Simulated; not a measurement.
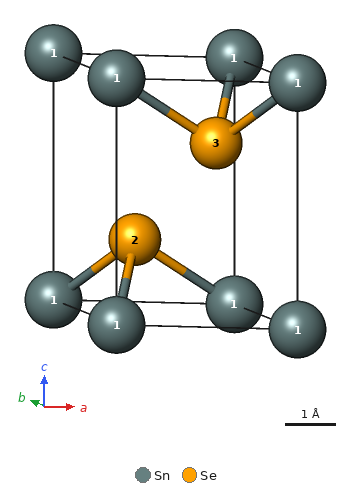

Figure 1. The input geometry (ball-and-stick view of the cell of the calculation, seen slightly off an axis; atoms are numbered from 1 in the order of the input). Near neighbours in the crystal (not all of them lie inside the picture): Sn has 6 Se at 2.56 Å; Se has 3 Sn at 2.56 Å.

# SnSe₂: single-point calculation

SnSe₂ (P-3m1, 3 atoms in the cell), computed with DFT LDA+D3(BJ), scalar-relativistic, plane waves, PAW, no spin polarisation.

The structure derives from an entry of the Crystallography Open Database. Figures and captions count atoms from 1; the log counts them from 0 in places.

Input file:
```yaml
crystal:
  lattice:
    - [3.6921, 0.0, 0.0]
    - [-1.84605, 3.1974523933, 0.0]
    - [0.0, 0.0, 5.0086]
  atoms:
    - { symbol: Sn, position: [0.0, 0.0, 0.0] }
    - { symbol: Se, position: [0.3333333333, 0.6666666667, 0.2842220663] }
    - { symbol: Se, position: [0.6666666667, 0.3333333333, 0.7157779337] }
basis:
  ecutwfc: 420
kpoints:
  mp_grid: { grid: [12, 12, 8] }
hamiltonian:
  xc: lda
  pseudopotentials: { kind: paw }
  dispersion: d3bj
scf:
  occupations: { method: gaussian, width: 0.15 }
output:
  forces: true
  stress: true
  eigenvalues: true
  write_density: true
  write_potential: true
  elf: true
  volumetric_format: npy
```

Machine: 1 thread of Arm Neoverse N1, 98 GiB of memory available, shared host.

Launch command:
```bash
dft run input.yaml --threads 1 --pin off --max-ram 2048MiB --backend cpu --events-out ev --progress --plain --runs-dir out
```

What the program printed:
```
Warning: the engine holds no damping parameters fitted to this dispersion correction and functional, so the run takes those fitted to pbe (hamiltonian.dispersion, under Limitations)
Engine: dft, aarch64-unknown-linux-gnu
Pseudopotentials: kind: paw
Pseudopotential: Sn, paw, valence charge 14, recommended cutoff 420 eV (normal), Sn.paw
Pseudopotential: Se, paw, valence charge 16, recommended cutoff 420 eV (normal), Se.paw
Functional definition: SPW92
  exchange = slater_x
  correlation = pw_c
Crystal: 3 atoms, lattice volume = 59.128 Å³
Basis set: ecut = 420 eV, 1157 PW (Γ)
Bands: 28, of which v1, the nominal top of the filled ones, is band 23 counted from 1 (22 counted from 0)
Symmetry: 12 space group operations
Space group: P-3m1 (ITA 164), of the structure as read, at distance tolerance 3.9e-5 Å
k-points: 131 of 1152
Non-local potential: Sn, projectors of the file, l = 0: 2, l = 1: 2, l = 2: 2, l = 3: 2
Non-local potential: Se, projectors of the file, l = 0: 2, l = 1: 2, l = 2: 3, l = 3: 1
PAW form: soft (Blöchl's): semilocal exchange-correlation on the pseudo side does not see the compensation charge
PAW frozen core: Sn, regenerated for the run's functional, and the local potential with it (the file was generated under x = pbe(κ = 0.804, μ = 0.2195149727645171), c = pbe(β = 0.06672455060314922))
PAW frozen core: Se, regenerated for the run's functional, and the local potential with it (the file was generated under x = pbe(κ = 0.804, μ = 0.2195149727645171), c = pbe(β = 0.06672455060314922))
PAW one-centre angular grid: Sn, 590 points (default); XC on 64 Gauss nodes
PAW one-centre angular grid: Se, 590 points (default); XC on 64 Gauss nodes
Initial density: superposition of atomic densities (neutral atoms: chi_scale 0, normalization atom), corrected by the library's trained network
Initial wavefunctions: pseudopotential atomic-orbital guess
Functional: x = slater, c = lda
SCF iter   1: F=—  HF=-16647.708879 eV  |F-HF|=—  |Δ(HF+E_count)|=         —  Δρ=7.39e-3  dr2=1.69e-2  ethr=1.77e-3  ⟨swp⟩=5.9  Hψ=16156  notcnv=0
preconditioner: auto → Kerker (q_TF=auto, 2.616 Å⁻¹)  [metal: Δε(μ)=0.076 eV  Ē_g=16.965 eV  σ=0.150 eV  W_gap=0.28  n_scr=22 (ndim 8)  ℏωp=24.6 eV  f_vac=0.008  D(μ)=0.35/eV (n_scr^D=0)]
SCF iter   2: F=—  HF=-16647.702891 eV  |F-HF|=—  |Δ(HF+E_count)|=   5.99e-3  Δρ=3.85e-3  dr2=5.62e-3  ethr=3.68e-5  ⟨swp⟩=2.0  Hψ=5347  notcnv=0
SCF iter   3: F=—  HF=-16647.700821 eV  |F-HF|=—  |Δ(HF+E_count)|=   2.07e-3  Δρ=8.20e-4  dr2=5.50e-4  ethr=1.22e-5  ⟨swp⟩=2.7  Hψ=5342  notcnv=0
SCF iter   4: F=—  HF=-16647.700627 eV  |F-HF|=—  |Δ(HF+E_count)|=   1.94e-4  Δρ=2.13e-4  dr2=5.06e-5  ethr=1.19e-6  ⟨swp⟩=2.0  Hψ=4614  notcnv=0
SCF iter   5: F=—  HF=-16647.700614 eV  |F-HF|=—  |Δ(HF+E_count)|=   1.32e-5  Δρ=7.10e-5  dr2=5.24e-6  ethr=1.10e-7  ⟨swp⟩=2.0  Hψ=6585  notcnv=0
SCF iter   6: F=—  HF=-16647.700610 eV  |F-HF|=—  |Δ(HF+E_count)|=   3.83e-6  Δρ=3.31e-5  dr2=7.09e-7  ethr=1.14e-8  ⟨swp⟩=2.0  Hψ=6587  notcnv=0
SCF iter   7: F=-16647.700610 eV  HF=-16647.700610 eV  |F-HF|=6.93e-9  |Δ(HF+E_count)|=   1.16e-8  Δρ=6.28e-6  dr2=3.29e-8  ethr=2.17e-10  ⟨swp⟩=11.8  Hψ=27576  notcnv=0
SCF 1 converged in 7 iterations: F = -16647.700610 eV  dr2 = 3.29e-8
  greatest PAW one-centre occupation: 1.000 electrons in one spin orbital (limit 2), on the Se atom at site 2 (counted from 0), in its partial waves of l = 2
SCF converged after 7 iterations
Free energy (F): -16647.700610 eV
Harris-Foulkes:  -16647.700610 eV  (|F-HF|=6.93e-9)
Internal energy: -16647.696589 eV  (E = F + TS)
E sigma→0 (E₀):  -16647.698600 eV
Entropy (-TS):   -0.004022 eV (-1.341 meV/atom)
Fermi energy:    13.166474 eV
--- Per-component energies (eV) ---
  E_band       = -688.230727
  E_kinetic    = 439.438938
  E_local      = -5003.542618  (includes V_loc(G=0)·N_el)
  E_nonlocal   = -1205.005099
  E_hartree    = 2658.395363
  E_xc         = -591.244742
  E_vxc        = -302.412803  (∫ρ·V_xc dr)
  E_paw        = -7652.563197  (= ΣΔE_a)
  E_vpaw       = 66.501512  (= ΣTr[D̂ρ^β])
  E_aug_tail   = -0.001177  (compensation charges beyond the density's cutoff)
  E_ewald      = -5296.601719
  E_disp       = -1.431960  (pairwise vdW)
  E_core_change = 4.859623  (= ΣΔE_core)
  E_smearing   = -0.004022  (= −TS)
  E_closure    = -0.000000  (closes the sum)
  Σ components = -16647.700610   (vs F -16647.700610, Δ=0.00e0)
--- Forces (eV/Å), atoms counted from 1 ---
  atom   1  Sn    -0.00000000    -0.00000000     0.00000000
  atom   2  Se    -0.00000000     0.00000000     1.59162083
  atom   3  Se     0.00000000    -0.00000000    -1.59162083
  max |Σ_I F_I| component: 4.44e-16 eV/Å
--- Stress (GPa, compression-positive) ---
       16.722566      -0.000000      -0.000000
        0.000000      16.722566       0.000000
       -0.000000      -0.000000      21.115623
  P = ⅓ Tr σ = 18.1869 GPa (181.869 kbar)
--- Band table (eV; the first three rows and the last of 131) ---
  k-point 0: bands = ["-35.0126", "-35.0126", "-35.0117", "-35.0117", "-34.9842", "-34.9842", "-34.9788", "-34.9788", "-34.9694", "-34.9677", "-9.0948", "-9.0948", "-9.0261", "-8.9952", "-8.9952", "-3.3919", "-0.0875", "4.9895", "11.0345", "11.0345", "11.1641", "11.1641", "13.2367", "13.6194", "14.9497", "17.2336", "17.2336", "21.4481"]
  k-point 1: bands = ["-35.0126", "-35.0126", "-35.0117", "-35.0117", "-34.9841", "-34.9841", "-34.9789", "-34.9789", "-34.9695", "-34.9677", "-9.0948", "-9.0948", "-9.0258", "-8.9953", "-8.9953", "-3.3178", "-0.3182", "5.3273", "10.9095", "10.9095", "11.3414", "11.3414", "12.4944", "14.0882", "15.0845", "17.0172", "17.0172", "21.0021"]
  k-point 2: bands = ["-35.0126", "-35.0126", "-35.0118", "-35.0118", "-34.9837", "-34.9837", "-34.9793", "-34.9793", "-34.9695", "-34.9676", "-9.0948", "-9.0948", "-9.0250", "-8.9954", "-8.9954", "-3.1008", "-0.8572", "6.1788", "10.7929", "10.7929", "11.3955", "11.5930", "11.5930", "14.5104", "15.3689", "16.5534", "16.5534", "20.1822"]
  k-point 130: bands = ["-35.0125", "-35.0114", "-35.0114", "-35.0105", "-34.9844", "-34.9820", "-34.9820", "-34.9792", "-34.9678", "-34.9678", "-9.1424", "-9.1424", "-8.9912", "-8.9912", "-8.9678", "-0.2858", "-0.2858", "4.0461", "6.3866", "6.3866", "7.0083", "12.9141", "12.9141", "16.3524", "17.4254", "17.4254", "18.5487", "20.5368"]
```

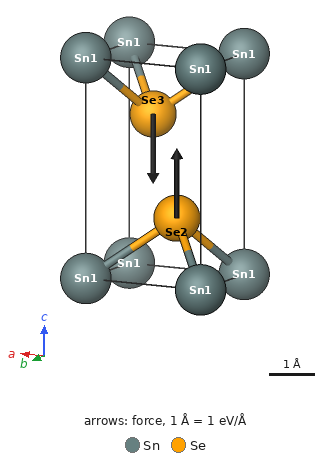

Figure 2. Forces on the atoms as black arrows (ball-and-stick view of the cell of the calculation, seen at an oblique angle; atoms are numbered from 1 in the order of the input). The largest act on Se2, Se3 (1.59 eV/Å). The geometry is not a stationary point of this energy.

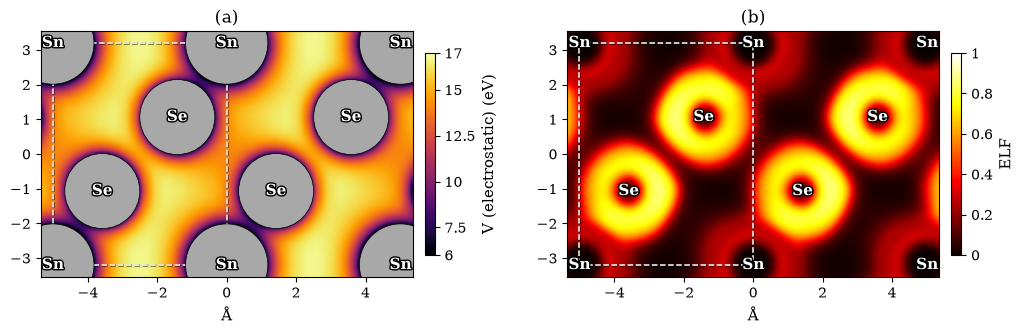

Figure 3. (a) electrostatic potential (local pseudopotential plus Hartree) felt by an electron; (b) ELF on the (110) plane of the conventional cell. Grey discs, where drawn, cover atomic cores. The section cuts through Sn and Se sites. Sn–Se (2.56 Å): the ELF is about 0.55 at the midpoint. Outside the cores the potential energy rises away from the atoms and is highest about 2.4 Å from the nearest atoms; outside the discs it spans about 11 eV, and its zero is arbitrary. The fields are those of the smooth PAW valence density.

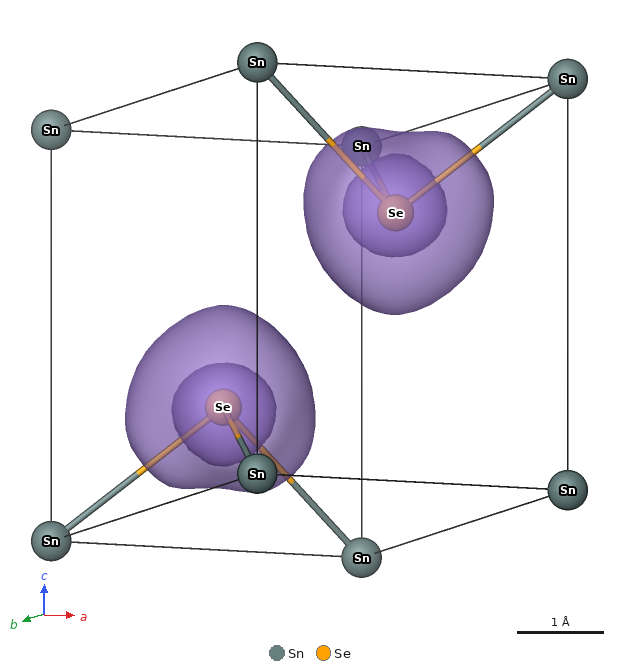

Figure 4. Isosurface of the electron localisation function at 0.7 (purple), seen at an oblique angle. Only the valence region is drawn (cores and ρ < 0.01 e/Å³ removed). Sticks mark near contacts. The outline is the cell set on symmetry axes. Along the contacts the grid gives the following. Sn–Se (2.56 Å): the ELF is about 0.55 at the midpoint.

Key numbers:

- outcome: converged
- space group (tolerance 0.01 Å): P-3m1 (164)
- electrons treated: 46
- free energy: −16647.7006 eV
- Fermi energy: 13.166 eV
- gap on the k-point mesh: none (metallic)
- pressure: 18.19 GPa
- largest force (length of the vector): 1.592 eV/Å
- wall time: 28 s
- peak memory: 0.42 GiB

Notes on the run: the dispersion correction has no parameters fitted for this combination and takes those fitted for PBE. The cell is under a pressure of 18.2 GPa at this level, so it is not at its equilibrium volume.
